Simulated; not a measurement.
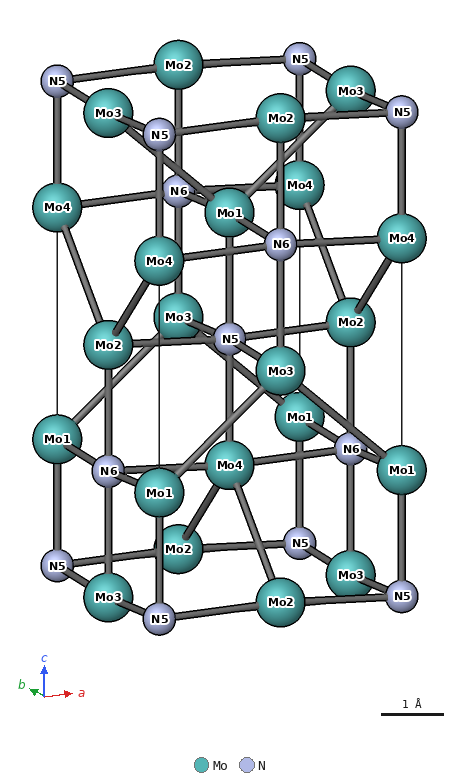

The input geometry (ball-and-stick view of the cell 2 times as large as that of the calculation, set on its symmetry axes, seen slightly off an axis; atoms are numbered from 1 in the order of the input).

# Run report: Mo$_{2}$N, band-structure calculation (part 1 of 2)

- system: Mo$_{2}$N (I4₁/amd, 6 atoms in the cell)
- method: DFT r2SCAN, scalar-relativistic, plane waves, PAW, spin-polarised

The structure derives from an entry of the Crystallography Open Database. Figures and captions count atoms from 1; the log counts them from 0 in places.

Output:
```
scf.n_extra_bands = 15 over 33 filled bands (N_el = 66.0): the run solves 48 bands
Engine: dft, x86_64-unknown-linux-gnu
Pseudopotentials: kind: paw
Pseudopotential: Mo, paw, valence charge 14, recommended cutoff 500 eV (meta_gga), Mo.paw
Pseudopotential: N, paw, valence charge 5, recommended cutoff 500 eV (meta_gga), N.paw
Functional definition: r2SCAN
  parameter k0 = 0.174
  parameter k1 = 0.065
  parameter a1 = 4.9479
  exchange = r2scan_x(k0 = k0, k1 = k1, a1 = a1)
  correlation = r2scan_c
Crystal: 6 atoms, lattice volume = 72.633 Å³
Basis set: ecut = 500 eV, 1863 PW (Γ), exchange–correlation on 160×160×160 points (64 copies of the dense FFT grid, shifted against one another)
Bands: 48, of which v1, the nominal top of the filled ones, is band 33 counted from 1 (32 counted from 0)
Symmetry: 16 space group operations
Space group: I41/amd (ITA 141), of the structure as read, at distance tolerance 4.2e-5 Å
Magnetic group: BNS 141.551 (UNI 1211), of the structure as read, at distance tolerance 4.2e-5 Å
k-points: 163 of 1728
Non-local potential: Mo, projectors of the file, l = 0: 3, l = 1: 2, l = 2: 2, l = 3: 1
Non-local potential: N, projectors of the file, l = 0: 2, l = 1: 2, l = 2: 1
PAW form: soft (Blöchl's): semilocal exchange-correlation on the pseudo side does not see the compensation charge
PAW frozen core: Mo, regenerated for the run's functional (the file was generated under x = pbe(κ = 0.804, μ = 0.2195149727645171), c = pbe(β = 0.06672455060314922))
PAW frozen core: N, regenerated for the run's functional (the file was generated under x = pbe(κ = 0.804, μ = 0.2195149727645171), c = pbe(β = 0.06672455060314922))
PAW one-centre angular grid: Mo, 590 points (default); XC on 160 Gauss nodes
PAW one-centre angular grid: N, 302 points (default); XC on 160 Gauss nodes
Initial density: superposition of atomic densities (chi_scale 0.1, normalization cell, long waves kept (reshape's long-wave potential 0.00 eV rms))
Starting moments: Σ|m| = 4 μB on 4 of 6 sites
Initial wavefunctions: pseudopotential atomic-orbital guess
Functional: x = r2scan, c = r2scan; τ floored in thin density (d = 2e-4 eV/Å³)
SCF iter   1: F=—  HF=-20644.319359 eV  |F-HF|=—  |Δ(HF+E_count)|=         —  Δρ=6.54e-2 (↑6.54e-2 ↓5.26e-2)  dr2=1.09e1  dr2_τ=3.08e-1  dr2_m=2.16e-1  M=1.927 μB ∫|m|=2.069 μB  β_m=0.58  ethr=3.10e-3  ⟨swp⟩=6.2  Hψ=62160  notcnv=0  defer=19
Mixer restart at iter 1: flushing history
preconditioner: auto → Kerker (q_TF=auto, 2.685 Å⁻¹)  [metal: Δε(μ)=0.007 eV  Ē_g=10.224 eV  σ=0.100 eV  W_gap=0.04  n_scr=22 (ndim 8)  ℏωp=25.4 eV  f_vac=0.000  D(μ)=3.38/eV (n_scr^D=30)]
spin=Collinear: Kerker preconditioning applied to the charge; magnetization (m = ρ↑ − ρ↓) channel mixes plain (no charge-response kernel on spin).
SCF iter   2: F=—  HF=-20642.599230 eV  |F-HF|=—  |Δ(HF+E_count)|=    1.72e0  Δρ=4.28e-2 (↑4.28e-2 ↓3.41e-2)  dr2=4.55e0  dr2_τ=3.03e-2  dr2_m=7.00e-2  M=1.605 μB ∫|m|=1.753 μB  β_m=1.00  ethr=3.10e-3  ⟨swp⟩=2.0  Hψ=26564  notcnv=0  defer=2124  κ⁻¹=1.0e0(r=1)
SCF iter   3: F=—  HF=-20641.687792 eV  |F-HF|=—  |Δ(HF+E_count)|=   9.11e-1  Δρ=1.76e-2 (↑1.76e-2 ↓1.62e-2)  dr2=6.63e-1  dr2_τ=8.89e-3  dr2_m=2.46e-3  M=1.068 μB ∫|m|=1.202 μB  β_m=1.00  ethr=3.10e-3  ⟨swp⟩=2.4  Hψ=26082  notcnv=0  defer=2123  κ⁻¹=7.3e-2(r=2)
SCF iter   4: F=—  HF=-20641.753596 eV  |F-HF|=—  |Δ(HF+E_count)|=   6.58e-2  Δρ=1.19e-2 (↑1.19e-2 ↓1.11e-2)  dr2=3.15e-1  dr2_τ=3.73e-3  dr2_m=1.45e-3  M=0.864 μB ∫|m|=0.973 μB  β_m=0.93  ethr=1.00e-3  ⟨swp⟩=2.2  Hψ=21316  notcnv=0  defer=1921  κ⁻¹=9.4e-3(r=3)
SCF iter   5: F=—  HF=-20641.896686 eV  |F-HF|=—  |Δ(HF+E_count)|=   1.43e-1  Δρ=2.87e-3 (↑2.62e-3 ↓2.87e-3)  dr2=1.86e-2  dr2_τ=2.91e-4  dr2_m=8.32e-4  M=0.429 μB ∫|m|=0.481 μB  β_m=1.00  ethr=4.77e-4  ⟨swp⟩=2.4  Hψ=25621  notcnv=0  defer=1921  κ⁻¹=1.5e-4(r=4)
SCF iter   6: F=—  HF=-20641.930961 eV  |F-HF|=—  |Δ(HF+E_count)|=         —  Δρ=3.44e-3 (↑2.96e-3 ↓3.44e-3)  dr2=6.12e-3  dr2_τ=7.94e-4  dr2_m=5.22e-3  M=0.069 μB ∫|m|=0.098 μB  β_m=0.39  ethr=2.82e-5  ⟨swp⟩=2.5  Hψ=22567  notcnv=0  defer=1877
Mixer restart at iter 6: flushing history
SCF iter   7: F=—  HF=-20641.927916 eV  |F-HF|=—  |Δ(HF+E_count)|=   3.04e-3  Δρ=2.54e-3 (↑2.22e-3 ↓2.54e-3)  dr2=3.96e-3  dr2_τ=6.24e-5  dr2_m=2.84e-3  M=0.044 μB ∫|m|=0.067 μB  β_m=0.30  ethr=9.28e-6  ⟨swp⟩=1.0  Hψ=15663  notcnv=0  defer=1874  κ⁻¹=1.0e0(r=1)
SCF iter   8: F=—  HF=-20641.923965 eV  |F-HF|=—  |Δ(HF+E_count)|=   3.95e-3  Δρ=7.19e-4 (↑7.19e-4 ↓7.02e-4)  dr2=1.07e-3  dr2_τ=8.73e-6  dr2_m=1.69e-4  M=0.006 μB ∫|m|=0.017 μB  β_m=0.40  ethr=6.00e-6  ⟨swp⟩=2.5  Hψ=25063  notcnv=0  defer=1874  κ⁻¹=9.6e-2(r=2)
SCF iter   9: F=—  HF=-20641.923540 eV  |F-HF|=—  |Δ(HF+E_count)|=   4.26e-4  Δρ=3.81e-4 (↑3.10e-4 ↓3.81e-4)  dr2=3.23e-4  dr2_τ=1.29e-6  dr2_m=3.59e-5  M=-0.007 μB ∫|m|=0.007 μB  β_m=0.30  ethr=1.62e-6  ⟨swp⟩=2.5  Hψ=24581  notcnv=0  defer=1859  κ⁻¹=5.3e-3(r=3)
SCF iter  10: F=—  HF=-20641.923561 eV  |F-HF|=—  |Δ(HF+E_count)|=   2.12e-5  Δρ=1.26e-4 (↑7.89e-5 ↓1.26e-4)  dr2=1.10e-5  dr2_τ=3.20e-7  dr2_m=4.76e-6  M=0.001 μB ∫|m|=0.002 μB  β_m=1.00  ethr=4.90e-7  ⟨swp⟩=2.6  Hψ=24229  notcnv=0  defer=1857  κ⁻¹=2.9e-4(r=4)
SCF iter  11: F=—  HF=-20641.923555 eV  |F-HF|=—  |Δ(HF+E_count)|=   5.87e-6  Δρ=5.43e-5 (↑4.31e-5 ↓5.43e-5)  dr2=2.31e-6  dr2_τ=1.13e-7  dr2_m=8.27e-7  M=0.003 μB ∫|m|=0.003 μB  β_m=0.83  ethr=1.67e-8  ⟨swp⟩=2.5  Hψ=27343  notcnv=0  defer=1851  κ⁻¹=2.1e-4(r=5)
SCF iter  12: F=—  HF=-20641.923544 eV  |F-HF|=—  |Δ(HF+E_count)|=   1.05e-5  Δρ=2.21e-5 (↑2.21e-5 ↓2.21e-5)  dr2=7.91e-7  dr2_τ=1.69e-8  dr2_m=3.84e-8  M=0.004 μB ∫|m|=0.004 μB  β_m=1.00  ethr=3.50e-9  ⟨swp⟩=2.0  Hψ=26018  notcnv=0  defer=1851  κ⁻¹=7.3e-5(r=6)
SCF iter  13: F=—  HF=-20641.923542 eV  |F-HF|=—  |Δ(HF+E_count)|=   1.88e-6  Δρ=1.63e-5 (↑1.43e-5 ↓1.63e-5)  dr2=3.01e-7  dr2_τ=9.42e-9  dr2_m=3.52e-8  M=0.002 μB ∫|m|=0.002 μB  β_m=1.00  ethr=1.20e-9  ⟨swp⟩=2.7  Hψ=24993  notcnv=0  defer=1851  κ⁻¹=1.6e-5(r=7)
SCF iter  14: F=—  HF=-20641.923542 eV  |F-HF|=—  |Δ(HF+E_count)|=   5.17e-8  Δρ=1.00e-5 (↑1.00e-5 ↓9.57e-6)  dr2=1.12e-7  dr2_τ=3.63e-9  dr2_m=1.43e-8  M=0.001 μB ∫|m|=0.001 μB  β_m=0.33  ethr=4.56e-10  ⟨swp⟩=2.0  Hψ=22973  notcnv=0  defer=1851  κ⁻¹=3.2e-6(r=8)
SCF iter  15: F=—  HF=-20641.923543 eV  |F-HF|=—  |Δ(HF+E_count)|=   2.30e-7  Δρ=4.30e-6 (↑3.61e-6 ↓4.30e-6)  dr2=1.50e-8  dr2_τ=6.85e-10  dr2_m=5.87e-9  M=-0.000 μB ∫|m|=0.000 μB  β_m=1.00  ethr=1.70e-10  ⟨swp⟩=2.0  Hψ=26453  notcnv=0  defer=1851  κ⁻¹=2.7e-7(r=8)
SCF iter  16: F=—  HF=-20641.923543 eV  |F-HF|=—  |Δ(HF+E_count)|=   4.79e-8  Δρ=1.31e-6 (↑1.07e-6 ↓1.31e-6)  dr2=1.07e-9  dr2_τ=1.19e-10  dr2_m=4.40e-10  M=-0.000 μB ∫|m|=0.000 μB  β_m=1.00  ethr=2.28e-11  ⟨swp⟩=2.0  Hψ=26448  notcnv=0  defer=1851  κ⁻¹=2.2e-7(r=8)
SCF iter  17: F=—  HF=-20641.923543 eV  |F-HF|=—  |Δ(HF+E_count)|=   1.83e-8  Δρ=1.87e-6 (↑1.87e-6 ↓1.86e-6)  dr2=5.21e-10  dr2_τ=2.91e-10  dr2_m=2.04e-9  M=-0.000 μB ∫|m|=0.000 μB  β_m=1.00  ethr=1.62e-12  ⟨swp⟩=10.7  Hψ=90312  notcnv=0  κ⁻¹=5.2e-7(r=8)
SCF iter  18: F=—  HF=-20641.923543 eV  |F-HF|=—  |Δ(HF+E_count)|=   7.03e-9  Δρ=6.14e-7 (↑6.14e-7 ↓5.76e-7)  dr2=1.50e-10  dr2_τ=2.62e-11  dr2_m=1.56e-10  M=-0.000 μB ∫|m|=0.000 μB  β_m=1.00  ethr=1.00e-12  ⟨swp⟩=6.1  Hψ=64821  notcnv=0  κ⁻¹=6.2e-6(r=8)
SCF iter  19: F=—  HF=-20641.923543 eV  |F-HF|=—  |Δ(HF+E_count)|=  2.22e-10  Δρ=5.80e-7 (↑5.80e-7 ↓5.77e-7)  dr2=5.64e-12  dr2_τ=2.91e-11  dr2_m=2.20e-10  M=0.000 μB ∫|m|=0.000 μB  β_m=1.00  ethr=1.00e-12  ⟨swp⟩=6.0  Hψ=64043  notcnv=0  κ⁻¹=2.6e-6(r=8)
SCF iter  20: F=-20641.923543 eV  HF=-20641.923543 eV  |F-HF|=1.38e-10  |Δ(HF+E_count)|=  6.73e-10  Δρ=2.77e-7 (↑2.76e-7 ↓2.77e-7)  dr2=5.63e-12  dr2_τ=6.60e-12  dr2_m=4.83e-11  M=0.000 μB ∫|m|=0.000 μB  ethr=1.00e-12  ⟨swp⟩=5.3  Hψ=55240  notcnv=0
SCF 1 converged in 20 iterations: F = -20641.923543 eV  dr2 = 5.63e-12
  greatest PAW one-centre occupation: 0.997 electrons in one spin orbital (limit 2), on the Mo atom at site 3 (counted from 0), in its partial waves of l = 0
```

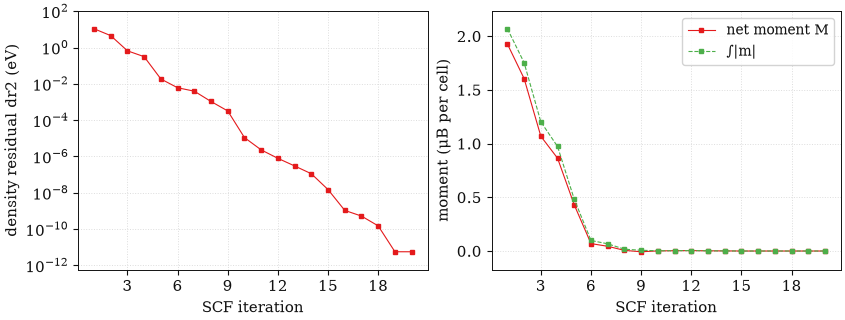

Convergence of the self-consistent field: density residual dr2 and magnetic moment against the SCF iteration. The residual falls at every step. The net moment goes from 1.9 to 0.0 μB per cell, and ∫|m| falls to zero.

```
WARN: the starting moments were not kept: the SCF closed with an absolute magnetisation of 1.9e-5 μB, where they sum to 4 μB in size (4 sites). That is at most 0.1 of that sum. Measured as dr2_m measures the in/out step, that magnetisation stands 3.1e-11 eV from none, at or under the dr2_threshold of 1.0e-7 eV: it is no larger than a step whose dr2_m would equal this threshold. The system may hold no moment; this SCF shows only that its start led to no more than that. To try another start: raise the starting moments (crystal.atoms[].spin, magnetization.per_species, magnetization.initial_magnetization, or on a non-collinear deck that types none of these the spinor_matrix: blocks that start its atoms; where the total moment is fixed, keep their sum and leave initial_magnetization as it is; typed ones take the place of any that the run laid by itself, positive ones on a crystal's lanthanoids without a Hubbard term where scf.initial_density.shell_occupations: [] is typed) or, if the notice of its spin-set hold's release reads "site moments contracting" or "site moments show no strong build", lengthen the hold (scf.mixing.spin_hold: { on: { confirm: 4 } }). Each may lead to a state that holds a moment. A second SCF, from the converged charge density, with the starting moments and any scf.initial_density.shell_occupations laid on it anew, would have followed, and was not run: the deck does not ask for one (magnetization.retry_lost_moments is false, the default). To let it run, set magnetization.retry_lost_moments: true and run the deck again, where that key's refused combinations let it; where memory then withholds it, that run's warning says so.
this state was not tested for a lower state beside it, because the mixer in use, unlike msr1, does not test its closes by its own steps (another_mixer; see scf.mixing.algorithm and scf.lower_state_search)
NSCF: frozen V_eff on 130 k-points
NSCF: frozen V_eff on 480 k-points
SCF converged after 20 iterations
Magnetization: 0.0000 μB (33.0000 up, 33.0000 down)
Absolute magnetization: 0.0000 μB (∫|ρ↑−ρ↓|, with the PAW one-centre terms)
Spin contamination: 0.0000 ħ² per cell (⟨S²⟩ above its minimum at these occupations)
Per-site moments (μB) at R_I (Å): [(2.800294813789248e-6, 0.8634115930936641), (2.8002948138185458e-6, 0.8634115930936642), (2.80029481368695e-6, 0.8634115930936641), (2.8002948137230115e-6, 0.8634115930936641), (-6.779077262294618e-8, 0.8634115930936641), (-6.779077273856974e-8, 0.8634115930936641)]
Free energy (F): -20641.923543 eV
Harris-Foulkes:  -20641.923543 eV  (|F-HF|=1.38e-10)
Internal energy: -20641.903276 eV  (E = F + TS)
E sigma→0 (E₀):  -20641.913409 eV
Entropy (-TS):   -0.020267 eV (-3.378 meV/atom)
Fermi energy:    20.796647 eV
--- Per-component energies (eV) ---
  E_band       = -227.214361
  E_kinetic    = 2027.161306
  E_local      = -3422.480808  (includes V_loc(G=0)·N_el)
  E_nonlocal   = 658.879284
  E_hartree    = 1121.459567
  E_xc         = -834.173605
  E_vxc        = -1194.675243  (∫ρ·V_xc dr)
  E_paw        = -13126.005989  (= ΣΔE_a)
  E_vpaw       = -616.196966  (= ΣTr[D̂ρ^β])
  E_aug_tail   = 0.000036  (compensation charges beyond the density's cutoff)
  E_vtau       = 77.178892  (kinetic-family band-sum trace: ∫τ·v_τ [+ j·A + Jᵃ·Aᵃ] dr)
  E_ewald      = -7065.799124
  E_core_change = -0.943944  (= ΣΔE_core)
  E_smearing   = -0.020267  (= −TS)
  E_closure    = 0.000000  (closes the sum)
  Σ components = -20641.923543   (vs F -20641.923543, Δ=0.00e0)
```

Timing: the r2SCAN single point behind this (6 atoms in its input) took 5.9 min on one thread (processor not recorded). Command: `dft run input.yaml --threads 1 --pin off --max-ram 2560MiB --backend cpu --events-out ev --progress --plain --runs-dir out`. The program was a development build.
